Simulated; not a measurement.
# SiO2 (P3_121):Sc_Si, thermodynamic levels from a 72-atom cell

Aim: at which Fermi levels does Sc_Si in SiO2 (P3_121) change its charge? The model is a cell of 72 host atoms with 1 Si taken out and 1 Sc put in.

Calculated with an electronic-structure code; place-levels on r2SCAN runs: charge-transition levels and formation energies with image-charge correction and potential alignment at the atomic sites; PAW set soft_1.

### 1. Set-up

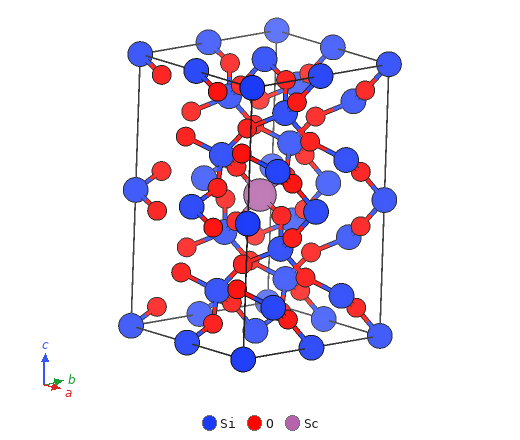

The starting structure, seen slightly off an axis (silicon blue, oxygen red, scandium purple). Bonds to atoms that aren't drawn are left out. Some periodic images of atoms are drawn too.

The cell holds 72 atoms: 23 Si, 48 O and 1 Sc. Its edges and angles: a = 9.842 Å, b = 9.842 Å, c = 10.833 Å, α = 90.0°, β = 90.0°, γ = 120.0°. It derives from SiO2 (space group P3_121). Nearest the centre at fractional (0.266, 0.266, 0.500): Sc10 at 0.00 Å, O9 at 1.61 Å, O14 at 1.61 Å, O16 at 1.62 Å, O4 at 1.62 Å, Si30 at 3.06 Å, Si38 at 3.06 Å, Si12 at 3.06 Å.

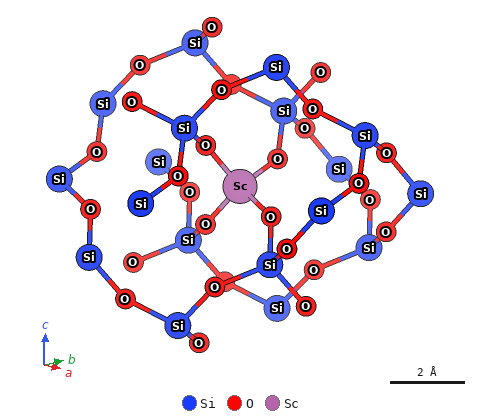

The atoms within 5 Å of the centre.

Known beforehand: the electronic dielectric constant, (2.49, 2.49, 2.52), and the static one, (4.64, 4.64, 4.86), computed on the host (DFPT, PBEsol, on the r2SCAN cell), and a cell off the functional's own equilibrium shifts the ionic part.

The cell's shortest repeat is 9.8 Å.

### 2. Charge states

Levels follow from differences of total energies between charge states, each relaxed by itself.

Each atom starts 0.05 Å or so off its site in a random direction: a symmetric start keeps its symmetry, and would miss off-centre moves and Jahn–Teller distortions. Forces are taken at one point at (¼, ¼, ¼). The cell holds 2 electrons more than the neutral one, with a uniform background that keeps it neutral on the whole. The electron count is odd, so at least one spin is unpaired; this run locks the moment at 1 μB.

The sampling was tested on the host first: at the k-points planned (1x1x1 shifted 0.25 0.25 0.25) its energy lies 0.000 eV an atom from the dense-mesh value, under the bound of 0.02 eV set for this test; that bounds the host's error, not the defect's.

One state's input; the others differ in charge, spin, start and seed, and in occupations where the table says so.

File qm2_M1.relax/input.yaml:

```yaml
crystal:
  lattice:
    - [9.84220413, 0.0, 0.0]
    - [-4.92110207, 8.52359881, 0.0]
    - [0.0, 0.0, 10.83306953]
  atoms:
    - { symbol: Si, position: [0.26551436, 0.26551436, 0.0] }
    - { symbol: Si, position: [0.0, 0.23448564, 0.33333333] }
[... 1 atom line left out ...]
    - { symbol: O, position: [0.13451903, 0.2066065, 0.39229212] }
[... 1 atom line left out ...]
    - { symbol: O, position: [0.07208747, 0.36548097, 0.22562545] }
[... 1 atom line left out ...]
    - { symbol: O, position: [0.36548097, 0.07208747, 0.27437455] }
    - { symbol: O, position: [0.42791253, 0.2933935, 0.44104122] }
    - { symbol: Sc, position: [0.26551436, 0.26551436, 0.5], spin: 1.0 }
[... 1 atom line left out ...]
    - { symbol: Si, position: [0.23448564, 0.0, 0.66666667] }
[... 1 atom line left out ...]
    - { symbol: O, position: [0.2933935, 0.42791253, 0.55895878] }
    - { symbol: O, position: [0.07208747, 0.36548097, 0.72562545] }
    - { symbol: O, position: [0.2066065, 0.13451903, 0.60770788] }
    - { symbol: O, position: [0.36548097, 0.07208747, 0.77437455] }
[... 8 atom lines left out ...]
    - { symbol: O, position: [0.36548097, 0.57208747, 0.27437455] }
[... 3 atom lines left out ...]
    - { symbol: Si, position: [0.23448564, 0.5, 0.66666667] }
[... 1 atom line left out ...]
    - { symbol: O, position: [0.2933935, 0.92791253, 0.55895878] }
[... 1 atom line left out ...]
    - { symbol: O, position: [0.2066065, 0.63451903, 0.60770788] }
    - { symbol: O, position: [0.36548097, 0.57208747, 0.77437455] }
[... 2 atom lines left out ...]
    - { symbol: Si, position: [0.5, 0.23448564, 0.33333333] }
[... 3 atom lines left out ...]
    - { symbol: O, position: [0.57208747, 0.36548097, 0.22562545] }
[... 2 atom lines left out ...]
    - { symbol: O, position: [0.92791253, 0.2933935, 0.44104122] }
[... 5 atom lines left out ...]
    - { symbol: O, position: [0.57208747, 0.36548097, 0.72562545] }
[... 20 atom lines left out ...]
    - { symbol: O, position: [0.92791253, 0.7933935, 0.94104122] }
  host:
    repeats: [2, 2, 2]
    atoms:
      - { symbol: Si, position: [0.53102872, 0.53102872, 0.0] }
      - { symbol: Si, position: [0.0, 0.46897128, 0.66666667] }
      # ... 7 more atoms of the perfect host
total_charge: -2
basis:
  ecutwfc: 500
  xc_grid: 2
hamiltonian:
  xc: r2scan
  pseudopotentials: { kind: paw, paw: { folder: soft_1 } }
kpoints:
  mp_grid: { grid: [1, 1, 1], shift: [0.25, 0.25, 0.25] }
magnetization:
  spin_polarized: true
  initial_magnetization: 1
  spin_locking: { lock_magnetization: hard }
scf:
  occupations: { method: fixed }
  max_iter: 80
output:
  forces: true
  charged_corrections:
    epsilon: [2.49, 2.49, 2.52]
    static_epsilon: [4.64, 4.64, 4.86]
    defect_position: [0.265514, 0.265514, 0.5]
relax:
  f_tol: 0.02
  max_steps: 80
  random_displacement: { amplitude: 0.05, seed: 9163 }
checkpoint:
  write: "../qm2_M1.relax.run"
  compress: false
  write_wavefunctions: true
  write_every: 100000
```

Launch:

```sh
> dft run input.yaml --threads 4 --pin off --max-ram 7536MiB --backend cpu --events-out ev --progress --plain --runs-dir out
```

The relaxed structure is kept and the sampling changed to a 2×2×2 shifted mesh.

The run of this state that the levels use, under r2SCAN:

File qm2_M1.point/input.yaml:

```yaml
crystal:
  checkpoint: "../qm2_M1.relax.run"
  host: checkpoint
total_charge: -2
basis:
  ecutwfc: 500
  xc_grid: 2
hamiltonian:
  xc: r2scan
  pseudopotentials: { kind: paw, paw: { folder: soft_1 } }
kpoints:
  mp_grid: { grid: [2, 2, 2], shift: [0.5, 0.5, 0.5] }
magnetization:
  spin_polarized: true
  initial_magnetization: 1
  spin_locking: { lock_magnetization: hard }
scf:
  occupations: { method: fermi_dirac, width: 0.01 }
  max_iter: 80
output:
  forces: true
  eigenvalues: true
  charged_corrections:
    epsilon: [2.49, 2.49, 2.52]
    static_epsilon: [4.64, 4.64, 4.86]
    defect_position: [0.265514, 0.265514, 0.5]
  eigenstates: { localisation: true }
  populations: true
  efg: {}
  band_densities: [{ bands: [v1, v1] }, { bands: [c1, c1] }]
  write_density: true
  write_potential: true
  volumetric_format: npy
checkpoint:
  read: "../qm2_M1.relax.run"
  write: "../qm2_M1.point.run"
  compress: false
  write_wavefunctions: false
  write_every: 100000
```

Relaxations under r2SCAN at one point at (¼, ¼, ¼); times on 4 threads of Arm Neoverse V1, shared host:

| charge | moment (μB) | occupations | outcome | steps | largest displacement against the far atoms (Å) | time |
| --- | --- | --- | --- | --- | --- | --- |
| −2 | 1 | fixed | converged | 9 | 0.48 | 8.9 min |
| −1 | 0 | fixed | converged | 7 | 0.48 | 3.4 min |

Single points under r2SCAN at a 2×2×2 shifted mesh; times on 4 threads of Arm Neoverse V1, shared host:

| charge | moment (μB) | occupations | outcome | time |
| --- | --- | --- | --- | --- |
| −2 | 1 | fermi-dirac | converged | 7.1 min |
| −1 | 0 | fermi-dirac | converged | 1.8 min |

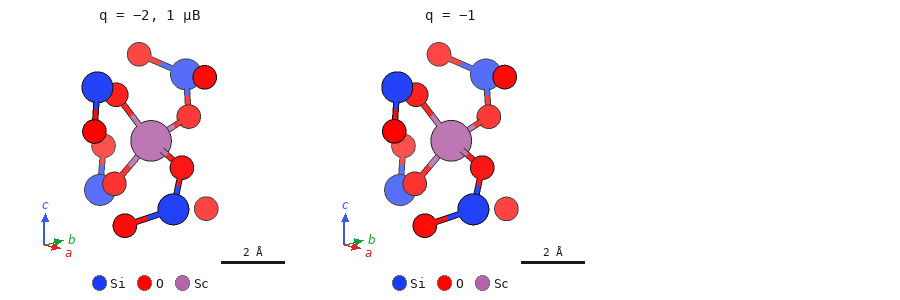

The structures near the centre after relaxation with r2SCAN, by charge. Bonds to atoms that aren't drawn are left out.

Distances (Å) from Sc10 to the nearest atoms after relaxation with r2SCAN:

| charge | moment (μB) | 1. | 2. | 3. | 4. | 5. | 6. |
| --- | --- | --- | --- | --- | --- | --- | --- |
| −2 | 1 | O 1.93 | O 1.93 | O 1.94 | O 1.95 | Si 3.17 | Si 3.18 |
| −1 | 0 | O 1.93 | O 1.93 | O 1.95 | O 1.95 | Si 3.18 | Si 3.18 |

### 3. Levels against the band edges, r2SCAN

A charged cell interacts with its images and the background, and its potential has another zero than the host's. place-levels removes the first by a point-charge model, screened by the static dielectric constant since the ions have relaxed around the charge, and the second by comparing potentials at atoms far from the defect.

The host is a run of the defect-free crystal in the same cutoffs, grids and k-points, so that basis and sampling errors cancel in part in the differences. The host is run in a cell of 9 atoms on a matching mesh. Its band edges are searched through the zone by a band path, so the gap is smaller than, or equal to, that on the mesh. Chemical potentials are energies per atom of Si (diamond) and Sc (hcp), run with the same functional and cutoff.

File levels.point.yaml:

```yaml
host:
  run: host.point.run
states: [qm2_M1.point.run, qm1.point.run]
geometry_from:
  qm2_M1.point.run: qm2_M1.relax.run
  qm1.point.run: qm1.relax.run
  host.point.run: host.relax.run
chemical_potentials:
  Si:
    energy: -639.06578
    dataset: <sha256 of the dataset>
  Sc:
    energy: -2140.560492
    dataset: <sha256 of the dataset>
epsilon: [2.49, 2.49, 2.52]
static_epsilon: [4.64, 4.64, 4.86]
vertical:
  - { from: qm2_M1.point.run, to: qm2_M1.point_neutral.run }
  - { from: qm1.point.run, to: qm1.point_neutral.run }
```

Launch:

```sh
> dft place-levels levels.point.yaml -- --threads 4 --pin off --max-ram 7536MiB
```

Numbers of over 12 decimals in the logs are rounded to 6 here.

Output:

```text
[... repeated set-up lines and file paths are left out, and long positions are rounded to six places ...]
(-1/-2) 6.649 eV above the valence edge (+8.083 eV without the band-filling correction), in the conduction band
formation energy of charge -1: +3.457 eV with the Fermi level at the valence edge
formation energy of charge -2: +10.107 eV with the Fermi level at the valence edge
vertical -2 to 0: no energy, since no alignment is typed
  the change from vertical[0].from (qm2_M1.point.run) to vertical[0].to (qm2_M1.point_neutral.run): by its potential at epsilon [2.49, 2.49, 2.52] it stands at 0.277 0.277 0.501, with an rms radius of about 4.6 Å (2.4 2.4 3.2 Å across the planes of the cell's [...]
vertical -1 to 0: no energy, since no alignment is typed
  the change from vertical[1].from (qm1.point.run) to vertical[1].to (qm1.point_neutral.run): by its potential at epsilon [2.49, 2.49, 2.52] it stands at 0.271 0.270 0.500, with an rms radius of about 3.2 Å (1.6 1.6 2.3 Å across the planes of the cell's [...]
  edges by r2scan, gap 6.602 eV; the host is sampled to repeats of 19.68 Å
  the defect's cells are sampled to repeats of 19.68 Å, like sampling
  charge -1: -44218.4300 eV with its correction of +0.276 eV, at epsilon [4.64, 4.64, 4.86], aligned at sites: +0.1720 eV, mean over 31 atomic sites at or beyond 4.92 Å from the defect at [0.2655, 0.2655, 0.5000], with +0.000000 for the charge's moments and [...]
  charge -2: -44208.3364 eV with its correction of +1.086 eV, at epsilon [4.64, 4.64, 4.86], aligned at sites: +0.3530 eV, mean over 31 atomic sites at or beyond 4.92 Å from the defect at [0.2655, 0.2655, 0.5000], with +0.003787 for the charge's moments and [...]
  of states[1] (qm1.point.run): it parts from the run at its places by a charge that spreads by about 2.3 Å along one vector (1.9 Å or more is wide), by its potential at epsilon [2.49, 2.49, 2.52], taken for that of held ions (one typed too small widens it), [...]
  of states[0] (qm2_M1.point.run): it parts from the run at its places by a charge that spreads by about 3.2 Å along one vector (1.9 Å or more is wide), by its potential at epsilon [2.49, 2.49, 2.52], taken for that of held ions (one typed too small widens [...]
  of vertical[0].from (qm2_M1.point.run): its displacements don't fall off away from the defect: farther atoms stand 0.081 Å off the host's places. [...]
  vertical[0].to (qm2_M1.point_neutral.run): levels filled in part (TS 0.003 eV): its energy is of no whole electron's
  of vertical[0].to (qm2_M1.point_neutral.run): its displacements don't fall off away from the defect: farther atoms stand 0.081 Å off the host's places. [...]
  of vertical[1].from (qm1.point.run): its displacements don't fall off away from the defect: farther atoms stand 0.083 Å off the host's places. [...]
  vertical[1].to (qm1.point_neutral.run): levels filled in part (TS 0.004 eV): its energy is of no whole electron's
  of vertical[1].to (qm1.point_neutral.run): its displacements don't fall off away from the defect: farther atoms stand 0.083 Å off the host's places. [...]
```

Elapsed: 0.28 s, on 4 threads of Arm Neoverse V1, shared host.

Levels between the charges placed, in eV above the valence top:

|  | gap (eV) | (−1/−2) |
| --- | --- | --- |
| r2SCAN | 6.60 | 6.65 |

Corrections by state:

| charge | moment (μB) | image terms and alignment (eV) | band filling (eV) | ε used | over the lowest of its charge, as the program ranks them, band filling apart (eV) |
| --- | --- | --- | --- | --- | --- |
| −1 | 0.0 | 0.276 | - | principal values (4.64, 4.64, 4.86) | 0.000 |
| −2 | 1.0 | 1.086 | -1.434 | principal values (4.64, 4.64, 4.86) | 0.000 |

The charged structures listed were also run neutral, and place-levels reads from each pair, by the potential or the spins, how wide the charge is by which they differ; that can be the carrier of either run.

| charge | rms radius (Å) | spread where it is widest against the cell (Å) | wide from (Å) | reading |
| --- | --- | --- | --- | --- |
| −1 | 3.2 | 2.32 | 1.88 | wide |
| −2 | 4.6 | 3.23 | 1.88 | wide |

The neutral runs of these pairs need not share the spin of the lowest neutral state, and very wide values only mean spread over the cell.

From the program's caveats on the states, each cut to its opening words:

- charge −1: it parts from the run at its places by a charge that spreads by about 2.3 Å along one vector (1.9 Å or more is wide), by its potential at epsilon [2.49, 2.49, [...]
- charge −1: its alignment with the host at atomic sites is doubtful: the mean over the far sites moves by -0.0522 eV from their farther parts to their nearer, more than [...]
- charge −1: its displacements don't fall off away from the defect: farther atoms stand 0.083 Å off the host's places
- charge −2 (1 μB): it parts from the run at its places by a charge that spreads by about 3.2 Å along one vector (1.9 Å or more is wide), by its potential at epsilon [2.49, 2.49, [...]
- charge −2 (1 μB): a band-filling correction moves a carrier to the host's band edge, which changes its energy by -1.434 eV
- charge −2 (1 μB): its alignment with the host at atomic sites is doubtful: the mean over the far sites moves by -0.1327 eV from their farther parts to their nearer, more than [...]
- charge −2 (1 μB): its displacements don't fall off away from the defect: farther atoms stand 0.081 Å off the host's places
- charge −2 (1 μB): its moments are held at its close (magnetization.spin_locking), by a field of 0.188 eV a Bohr magneton, and its energy and levels are of the state that this [...]
- charge −2 (1 μB): flagged: stability check not made

The host's formation energy from the elements is -3.018 eV per atom; it sets how far the chemical potentials can move.

Limit set by the element alone; other compounds of these elements are not counted. Chemical potentials from the elements' reference states: O 0.00 eV, Si -9.06 eV, Sc 0.00 eV. Formation energies (O-rich), with the Fermi level at the valence top and at the conduction bottom (gap 6.60 eV):

| charge | at valence top (eV) | at conduction bottom (eV) | correction included (eV) |
| --- | --- | --- | --- |
| −1 | -5.60 | -12.20 | 0.28 |
| −2 | 1.05 | -12.15 | -0.35 |

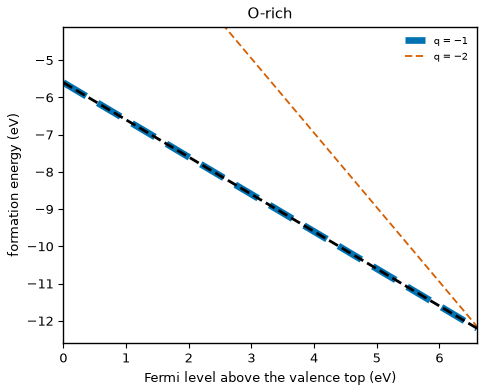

Formation energy against Fermi level; the thick line follows the lowest charge state.

Limit set by the element alone; other compounds of these elements are not counted. Chemical potentials from the elements' reference states: Si 0.00 eV, O -4.53 eV, Sc 0.00 eV. Formation energies (Si-rich), with the Fermi level at the valence top and at the conduction bottom (gap 6.60 eV):

| charge | at valence top (eV) | at conduction bottom (eV) | correction included (eV) |
| --- | --- | --- | --- |
| −1 | 3.46 | -3.14 | 0.28 |
| −2 | 10.11 | -3.10 | -0.35 |

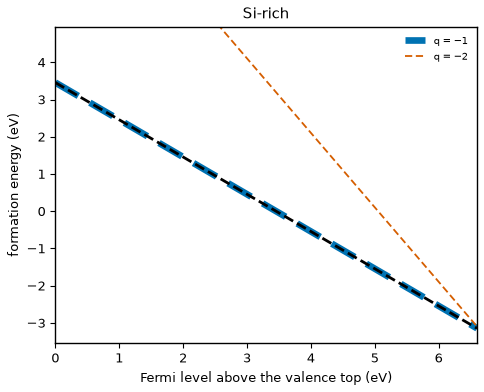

Formation energy against Fermi level; the thick line follows the lowest charge state.

### 4. Effect of the sampling

The relaxations' own energies give the levels at their sampling, for comparison.

File levels.relax_mesh.yaml:

```yaml
host:
  run: host.relax.run
states: [qm2_M1.relax.run, qm1.relax.run]
chemical_potentials:
  Si:
    energy: -639.06578
    dataset: <sha256 of the dataset>
  Sc:
    energy: -2140.560492
    dataset: <sha256 of the dataset>
```

Launch:

```sh
> dft place-levels levels.relax_mesh.yaml -- --threads 4 --pin off --max-ram 7536MiB
```

Output:

```text
[...]
formation energy of charge -1: +3.452 eV with the Fermi level at the valence edge
formation energy of charge -2: +10.100 eV with the Fermi level at the valence edge
  edges by r2scan, gap 6.602 eV; the host is sampled to repeats of 14.64 Å
[... the lines on each state left out ...]
```

The job ended after 0.08 s (4 threads).

Levels between neighbouring charges, in eV above the valence top:

|  | gap (eV) | (−1/−2) |
| --- | --- | --- |
| one point at (¼, ¼, ¼) | 6.60 | 6.65 |
| a 2×2×2 shifted mesh | 6.60 | 6.65 |

Going from one point at (¼, ¼, ¼) to a 2×2×2 shifted mesh moves formation energies against the elements by up to 0.01 eV; band-filling terms, which differ between samplings, are in these energies.

### 5. Results

| Item | Value |
| --- | --- |
| gap of the host | 6.60 eV (r2SCAN) |
| level (minus 1/minus 2) | 6.65 eV above the valence top, past the conduction bottom (8.08 eV above the valence top without the band-filling term) |
| lowest of the charges placed, just above the valence top (0.02 eV) | −1 |
| lowest of the charges placed, just below the conduction bottom (0.02 eV) | −1 |
| lowest formation energy at mid-gap of the charges run, O-rich | -8.90 eV |
| lowest formation energy at mid-gap of the charges run, Si-rich | 0.16 eV |

Of the charges placed (−2 and −1), −1 is the lowest from 0.02 eV above the valence top to 0.02 eV below the conduction bottom, a gap of 6.60 eV. Charges above −1 were not placed, so these runs say nothing of levels that involve them. States placed: −1 at 0 μB; −2 at 1 μB. Other spin states or structures, where not listed, weren't placed. The program finds carriers beyond a band edge of the host and adds a band-filling term at charge −2 (-1.43 eV); steps to such a charge show no bound level, and a defect level inside a band would be read the same way. Sc is taken at its element; compounds, which aren't counted here, bound the chemical potentials and would shift these formation energies. The lowest formation energy (O-rich) is negative across the gap: either these chemical potentials lie beyond what competing compounds allow, or the charged defect would drive the Fermi level out of the gap. Going from one point at (¼, ¼, ¼) to a 2×2×2 shifted mesh moves formation energies against the elements by up to 0.01 eV; band-filling terms, which differ between samplings, are in these energies. The program doubts the alignment of potentials for at least one state, a sign that the cell is small. Keep in mind: r2SCAN makes the gap too small and tends to spread out bound carriers; where a gas molecule sets a chemical potential or the host's formation energy, its binding is uncorrected.

[Logs are printed without paths, hosts, clocks, repeated set-up lines and the standing remarks that a program may print on its own settings, such as how far it seeks lower states.]

[Hosts, paths, dates, database ids (printed as entryN), source tags and the programs' standing remarks are cut or masked in the printed files.]

[Where a table of states has a column of steps, it counts the stored structures, which are thinned; the runs took as many ionic steps or more.]

[A defect's name tells the site on which it was built; relaxed atoms can leave that site.]

[For some hosts the program warned that the k-mesh of the response run may be too coarse for force constants and the static dielectric constant; such warnings are not shown here.]
